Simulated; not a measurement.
# Debugging a many-body input for H6PbCNCl3 (Pm)

A first try at the G0W0 gap of H6PbCNCl3 (Pm), what the program said, and an input that works.

Main program and level: unnamed code; G0W0 on r2SCAN, plane waves, PAW.

**1. The starting structure**

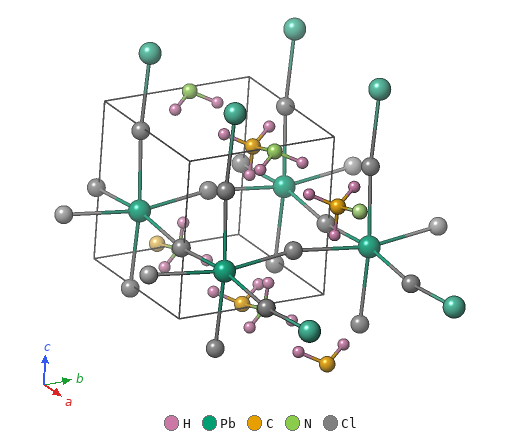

The cell as given, slightly off an axis (hydrogen pink, lead teal, carbon orange, nitrogen green, chlorine grey). 2×1×1 cells are drawn. Some periodic images of atoms are drawn too.

The cell and positions are those that the Materials Project relaxed with its own functionals (PBE, PBE+U or r2SCAN), kept fixed. Spin-orbit coupling is left out unless a step names it. The default PAW set here is soft_2. Its files were made with PBE.

**2. First try**

File input.yaml:

```yaml
crystal:
  lattice:
    - [5.752832, 0.0, 0.0]
    - [0.0, 5.764671, 0.0]
    - [-0.002604, 0.0, 5.855201]
  atoms:
    - { symbol: H, position: [0.879476, 0.5, 0.790423] }
    - { symbol: H, position: [0.813252, 0.344072, 0.047387] }
    - { symbol: H, position: [0.813252, 0.655928, 0.047387] }
    - { symbol: H, position: [0.229661, 0.354316, 0.978538] }
    - { symbol: H, position: [0.229661, 0.645684, 0.978538] }
    - { symbol: H, position: [0.170957, 0.5, 0.216412] }
    - { symbol: Pb, position: [0.473988, 0.0, 0.483874] }
    - { symbol: C, position: [0.894268, 0.5, 0.976848] }
    - { symbol: "N", position: [0.144932, 0.5, 0.040731] }
    - { symbol: Cl, position: [0.427891, 0.0, 0.975558] }
    - { symbol: Cl, position: [0.429192, 0.5, 0.520036] }
    - { symbol: Cl, position: [0.971826, 0.0, 0.43966] }
kpoints:
  mp_grid: { grid: [2, 2, 2] }
hamiltonian:
  xc: r2scan
scf:
  occupations: { method: fixed }
gw:
  n_empty_bands: 315
  ecut_chi: 10
  qp_bands: [v4, c4]
  qp_kpoints: band_edges
  screening: { model: contour_deformation }
```

Command:

```
$ dft run input.yaml --threads 4 --pin off --max-ram 18432MiB --backend cpu --events-out ev --progress --plain --runs-dir out
```

Numbers of over 12 decimals in the logs are rounded to 6 here.

The log of the run:

```text
Engine: dft, aarch64-unknown-linux-gnu
Pseudopotentials: kind: paw
Pseudopotential: H, paw, valence charge 1, recommended cutoff 500 eV (meta_gga), H.paw
Pseudopotential: Pb, paw, valence charge 14, recommended cutoff 500 eV (meta_gga), Pb.paw
Pseudopotential: C, paw, valence charge 4, recommended cutoff 500 eV (meta_gga), C.paw
Pseudopotential: N, paw, valence charge 5, recommended cutoff 500 eV (meta_gga), N.paw
Pseudopotential: Cl, paw, valence charge 7, recommended cutoff 500 eV (meta_gga), Cl.paw
Functional definition: r2SCAN
  parameter k0 = 0.174
  parameter k1 = 0.065
  parameter a1 = 4.9479
  exchange = r2scan_x(k0 = k0, k1 = k1, a1 = a1)
  correlation = r2scan_c
Crystal: 12 atoms, lattice volume = 194.177 Å³
Basis set: ecut = 500 eV, 4961 PW (Γ), exchange–correlation on 180×180×180 points (64 copies of the dense FFT grid, shifted against one another)
Bands: 37, of which v1, the nominal top of the filled ones, is band 25 counted from 1 (24 counted from 0)
Symmetry: 2 space group operations
Space group: Pm (ITA 6), of the structure as read, at distance tolerance 5.8e-5 Å
k-points: 8
Non-local potential: H, projectors of the file, l = 0: 2, l = 1: 1
Non-local potential: Pb, projectors of the file, l = 0: 2, l = 1: 2, l = 2: 2, l = 3: 2
Non-local potential: C, projectors of the file, l = 0: 2, l = 1: 2, l = 2: 1
Non-local potential: N, projectors of the file, l = 0: 2, l = 1: 2, l = 2: 1
Non-local potential: Cl, projectors of the file, l = 0: 2, l = 1: 2, l = 2: 2
PAW form: soft (Blöchl's): semilocal exchange-correlation on the pseudo side does not see the compensation charge
PAW frozen core: Pb, regenerated for the run's functional (the file was generated under x = pbe(κ = 0.804, μ = 0.219515), c = pbe(β = 0.066725))
PAW frozen core: C, regenerated for the run's functional (the file was generated under x = pbe(κ = 0.804, μ = 0.219515), c = pbe(β = 0.066725))
PAW frozen core: N, regenerated for the run's functional (the file was generated under x = pbe(κ = 0.804, μ = 0.219515), c = pbe(β = 0.066725))
PAW frozen core: Cl, regenerated for the run's functional (the file was generated under x = pbe(κ = 0.804, μ = 0.219515), c = pbe(β = 0.066725))
PAW one-centre angular grid: H, 302 points (default); XC on 160 Gauss nodes
PAW one-centre angular grid: Pb, 590 points (default); XC on 160 Gauss nodes
PAW one-centre angular grid: C, 302 points (default); XC on 239 of its mesh's 2573 points in the sphere
PAW one-centre angular grid: N, 302 points (default); XC on 160 Gauss nodes
PAW one-centre angular grid: Cl, 302 points (default); XC on 160 Gauss nodes
Initial density: superposition of atomic densities (neutral atoms: chi_scale 0, normalization atom), corrected by the library's trained network
Initial wavefunctions: pseudopotential atomic-orbital guess
Functional: x = r2scan, c = r2scan; τ floored in thin density (d = 2e-4 eV/Å³)
SCF iter   1: F=—  HF=-15911.624266 eV  |F-HF|=—  |Δ(HF+E_count)|=         —  Δρ=5.61e-3  dr2=4.96e-2  dr2_τ=4.46e-1  ethr=1.77e-3  ⟨swp⟩=5.0  Hψ=1197  notcnv=0  defer=77
preconditioner: auto → Resta (q_TF=auto, 2.176 Å⁻¹)  ε∞=2.4  [insulator: Δε(μ)=2.941 eV  Ē_g=15.517 eV  n_scr=28 (ndim 8)  ℏωp=18.5 eV  f_vac=0.116  ε∞_Penn≈2.4]
SCF iter   2: F=—  HF=-15911.449911 eV  |F-HF|=—  |Δ(HF+E_count)|=   1.74e-1  Δρ=3.04e-3  dr2=1.47e-2  dr2_τ=6.08e-4  ethr=9.92e-5  ⟨swp⟩=2.2  Hψ=580  notcnv=0  defer=80
SCF iter   3: F=—  HF=-15911.447698 eV  |F-HF|=—  |Δ(HF+E_count)|=   2.21e-3  Δρ=6.74e-4  dr2=9.01e-4  dr2_τ=1.55e-4  ethr=2.94e-5  ⟨swp⟩=3.5  Hψ=443  notcnv=0  defer=80
SCF iter   4: F=—  HF=-15911.447635 eV  |F-HF|=—  |Δ(HF+E_count)|=   6.29e-5  Δρ=1.95e-4  dr2=7.68e-5  dr2_τ=1.95e-5  ethr=1.80e-6  ⟨swp⟩=2.0  Hψ=463  notcnv=0  defer=80
SCF iter   5: F=—  HF=-15911.447646 eV  |F-HF|=—  |Δ(HF+E_count)|=   1.11e-5  Δρ=5.26e-5  dr2=7.65e-6  dr2_τ=5.39e-7  ethr=1.54e-7  ⟨swp⟩=2.0  Hψ=408  notcnv=0  defer=79
SCF iter   6: F=—  HF=-15911.447651 eV  |F-HF|=—  |Δ(HF+E_count)|=   4.43e-6  Δρ=2.24e-5  dr2=1.18e-6  dr2_τ=1.16e-7  ethr=1.53e-8  ⟨swp⟩=2.0  Hψ=447  notcnv=0  defer=79
SCF iter   7: F=-15911.447651 eV  HF=-15911.447651 eV  |F-HF|=4.80e-8  |Δ(HF+E_count)|=   1.73e-7  Δρ=5.33e-6  dr2=7.97e-8  dr2_τ=6.78e-9  ethr=2.00e-10  ⟨swp⟩=12.8  Hψ=2057  notcnv=0
SCF 1 converged in 7 iterations: F = -15911.447651 eV  dr2 = 7.97e-8
[...]
NSCF: frozen V_eff on 8 k-points
G₀W₀ screening: q 1/8
[... further progress lines ...]
NSCF: frozen V_eff on 1 k-points
NSCF: frozen V_eff on 1 k-points
SCF converged after 7 iterations
Free energy (F): -15911.447651 eV
Harris-Foulkes:  -15911.447651 eV  (|F-HF|=4.80e-8)
Internal energy: -15911.447651 eV  (E = F + TS)
E sigma→0 (E₀):  -15911.447651 eV
Fermi energy:    1.444790 eV
--- Per-component energies (eV) ---
  E_band       = -369.925635
  E_kinetic    = 1072.209987
  E_local      = -3123.323486  (includes V_loc(G=0)·N_el)
  E_nonlocal   = 517.819406
  E_hartree    = 1123.164574
  E_xc         = -681.061949
  E_vxc        = -775.547020  (∫ρ·V_xc dr)
  E_paw        = -12662.484804  (= ΣΔE_a)
  E_vpaw       = -352.939986  (= ΣTr[D̂ρ^β])
  E_aug_tail   = -0.002660  (compensation charges beyond the density's cutoff)
  E_vtau       = 45.522858  (kinetic-family band-sum trace: ∫τ·v_τ [+ j·A + Jᵃ·Aᵃ] dr)
  E_ewald      = -2158.270663
  E_core_change = 0.501944  (= ΣΔE_core)
  E_smearing   = -0.000000  (= −TS)
  E_closure    = -0.000000  (closes the sum)
  Σ components = -15911.447651   (vs F -15911.447651, Δ=0.00e0)
--- Band table (eV; the first three rows and the last of 8) ---
  k-point 0: bands = [... 21 lower, -0.5092, -0.3766, -0.0335, -0.0056, 6.3538, 7.3255, 7.5113, 7.9601, ... 8 higher]
  k-point 1: bands = [... 21 lower, -0.3273, -0.3021, -0.0489, 0.1253, 5.0648, 7.2111, 7.4218, 7.7428, ... 8 higher]
  k-point 2: bands = [... 21 lower, -0.3759, -0.2080, -0.0354, 0.1656, 5.2011, 6.9610, 7.5741, 7.7676, ... 8 higher]
  k-point 7: bands = [... 21 lower, -0.3513, 0.1320, 0.1430, 1.4448, 4.3595, 4.3893, 4.6241, 7.7835, ... 8 higher]
--- G₀W₀: contour deformation, 6 samples at zero and on the imaginary axis and 1 off it, 8 q-points, 315 empty bands' worth ---
  eigenvalues of the whole cell's RPA ε∞ on this k-mesh (on a slab, of 1 + 4πα/V) = 4.4482, 4.6767, 5.0498; static W/v taken at q = 0 is 0.211608
  gw.qp_kpoints: band_edges: 8 of 8 stored k-points solved, in 1 pass; an edge of the gap read off the rows below is read off those points alone
    ik  band        ε_KS         Σx   Σc(E_QP)       V_xc       Z   E_QP_lin       E_QP  E_QP is
     0    22     -0.5092   -20.4718     3.2110   -16.3966  0.8049    -1.3897    -1.3734  root
     0    23     -0.3766   -20.4379     3.1946   -16.3754  0.8049    -1.2609    -1.2444  root
     0    24     -0.0335   -20.3737     3.2097   -16.2589  0.8020    -0.9573    -0.9386  root
     0    25     -0.0056   -20.3870     3.2099   -16.2827  0.8022    -0.9181    -0.9000  root
     0    26      6.3538    -4.0923    -3.2541    -7.9182  0.8345     6.9307     6.9255  root
     0    27      7.3255    -8.2487    -3.3626   -12.6734  0.8047     8.4091     8.3876  root
     0    28      7.5113    -8.1495    -3.3799   -12.6284  0.8029     8.6302     8.6103  root
     0    29      7.9601    -7.5743    -3.3807   -11.9707  0.8080     8.9970     8.9758  root
     1    22     -0.3273   -20.5962     3.2012   -16.5136  0.8060    -1.2255    -1.2087  root
     1    23     -0.3021   -20.0704     3.1437   -16.0774  0.8014    -1.1678    -1.1514  root
     1    24     -0.0489   -20.3246     3.2077   -16.2117  0.8018    -0.9728    -0.9540  root
     1    25      0.1253   -20.6863     2.7952   -17.3186  0.8134    -0.4533    -0.4471  root
     1    26      5.0648    -8.5195    -3.0471   -12.6612  0.8215     6.1827     6.1593  root
     1    27      7.2111    -8.6902    -3.3175   -13.1333  0.8062     8.3612     8.3368  root
[...]
7    25      1.4448   -20.6145     2.2476   -18.1980  0.8250     1.2755     1.2759  root
     7    26      4.3595    -7.4594    -2.9878   -11.4479  0.8262     5.3781     5.3602  root
     7    27      4.3893    -7.3876    -2.9953   -11.3833  0.8268     5.4076     5.3897  root
     7    28      4.6241    -7.5994    -2.9777   -11.5821  0.8269     5.6472     5.6291  root
     7    29      7.7835    -4.1091    -3.3503    -8.3514  0.8333     8.6892     8.6755  root
```

Run time: 45 s. Hardware: 4 threads of Arm Neoverse V1, shared host; peak memory 1.8 GiB.

**What went wrong?**

The run ended normally, though the input holds a fault or crude settings.

The fault: screening cutoff of 10 eV. Nearly all local fields and short-range correlation are left out.

It printed a gap of 4.08 eV, which is an artefact of the settings.

**3. A better input**

Now the one-shot GW correction: screening in the RPA, then the self-energy of the levels asked for.

Edit input.yaml of step 2 so:

```diff
@@ -25,4 +25,4 @@
 gw:
-  n_empty_bands: 315
-  ecut_chi: 10
+  n_empty_bands: 414
+  ecut_chi: 96
   qp_bands: [v4, c4]
```

The log of the run:

```text
[...]
Crystal: 12 atoms, lattice volume = 194.177 Å³
Basis set: ecut = 500 eV, 4961 PW (Γ), exchange–correlation on 180×180×180 points (64 copies of the dense FFT grid, shifted against one another)
Bands: 37, of which v1, the nominal top of the filled ones, is band 25 counted from 1 (24 counted from 0)
[... 1 set-up line as in the run before ...]
[...]
k-points: 8
[...]
SCF iter   1: F=—  HF=-15911.624266 eV  |F-HF|=—  |Δ(HF+E_count)|=         —  Δρ=5.61e-3  dr2=4.96e-2  dr2_τ=4.46e-1  ethr=1.77e-3  ⟨swp⟩=5.0  Hψ=1197  notcnv=0  defer=77
[...]
SCF iter   7: F=-15911.447651 eV  HF=-15911.447651 eV  |F-HF|=4.80e-8  |Δ(HF+E_count)|=   1.73e-7  Δρ=5.33e-6  dr2=7.97e-8  dr2_τ=6.78e-9  ethr=2.00e-10  ⟨swp⟩=12.8  Hψ=2057  notcnv=0
SCF 1 converged in 7 iterations: F = -15911.447651 eV  dr2 = 7.97e-8
[...]
NSCF: frozen V_eff on 8 k-points
G₀W₀ screening: q 1/8
[... further progress lines ...]
[...]
0    22     -0.5092   -20.4718     3.1273   -16.3966  0.7502    -1.4789    -1.4571  root
     0    23     -0.3766   -20.4379     3.1140   -16.3754  0.7494    -1.3472    -1.3252  root
     0    24     -0.0335   -20.3737     3.1540   -16.2589  0.7459    -1.0180    -0.9944  root
     0    25     -0.0056   -20.3870     3.1511   -16.2827  0.7455    -0.9821    -0.9588  root
     0    26      6.3538    -4.0923    -3.3910    -7.9182  0.8249     6.7916     6.7886  root
     0    27      7.3255    -8.2487    -3.7780   -12.6734  0.7745     7.9800     7.9722  root
     0    28      7.5113    -8.1495    -3.8202   -12.6284  0.7721     8.1737     8.1700  root
     0    29      7.9601    -7.5743    -3.7597   -11.9707  0.7814     8.6041     8.5968  root
[...]
7    26      4.3595    -7.4594    -3.4296   -11.4479  0.8038     4.9238     4.9184  root
     7    27      4.3893    -7.3876    -3.4353   -11.3833  0.8047     4.9551     4.9497  root
     7    28      4.6241    -7.5994    -3.4226   -11.5821  0.8043     5.1896     5.1842  root
     7    29      7.7835    -4.1091    -3.6027    -8.3514  0.8203     8.4302     8.4231  root
[key lines of the parts left out:]
SCF converged after 7 iterations
Free energy (F): -15911.447651 eV
Fermi energy:    1.444790 eV
```

Wall time 1.8 min (4 threads); peak memory 2.3 GiB.

This step gave:

```yaml
bands_summed: 439
rpa_eps_infinity_on_this_mesh_eigenvalues: 3.934, 4.155, 4.539
plane_waves_in_the_screening_matrix: 437
q_points_in_the_mesh: 8
g0w0_gap_on_the_mesh: 4.165 eV
k_of_the_valence_top: -0.5, -0.5, -0.5
k_of_the_conduction_bottom: -0.5, -0.5, -0.5
starting_gap_on_the_mesh: 2.915 eV
z_at_the_valence_top: 0.7770
z_at_the_conduction_bottom: 0.8038
least_direct_g0w0_gap_on_the_computed_points: 4.165 eV
```

The gap on the mesh goes from 2.91 eV to 4.17 eV, a correction of +1.25 eV. Between the two edge states, bare exchange in place of the xc potential would open the gap by 6.41 eV, and correlation takes back 5.15 eV.

**4. Outcome**

| Item | Value |
| --- | --- |
| first try | converged after 45 s |
| better run | G0W0 gap on the mesh 4.17 eV (2×2×2 mesh, 414 empty bands, screening to 96 eV) |

In words: The second run differs in: empty bands and screening cutoff (eV). Bands and cutoff are finite, so the gap is not at the basis limit. The miss can reach some tenths of an eV and take either sign; the mesh is an error of its own. The 2×2×2 mesh is coarse for this cell (its supercell is 12 Å along the shortest edge). The RPA ε∞ on it, from the r2SCAN start, is 3.93, 4.16 and 4.54; such meshes misread the long-range screening, most where the gap is narrow. Where an edge is built on 6p states of lead, bismuth or thallium, scalar-relativistic gaps usually stand too wide, by a few tenths to over one eV. The many-body steps are scalar-relativistic: spin-orbit coupling is not in them.

[Paths, hosts, dates, memory and timing lines, banners, echoed tables and standing remarks are left out of the program output.]

[Logs are printed without paths, hosts, clocks, repeated set-up lines and the standing remarks that a program may print on its own settings, such as how far it seeks lower states.]

[Runs of the session that timed out or met a known fault of the program may be left out.]

[Cells called generated may have been cut or substituted from an entry of the Crystallography Open Database or the Materials Project.]

[Hosts, paths, dates, database ids (printed as entryN), source tags and the programs' standing remarks are cut or masked in the printed files.]
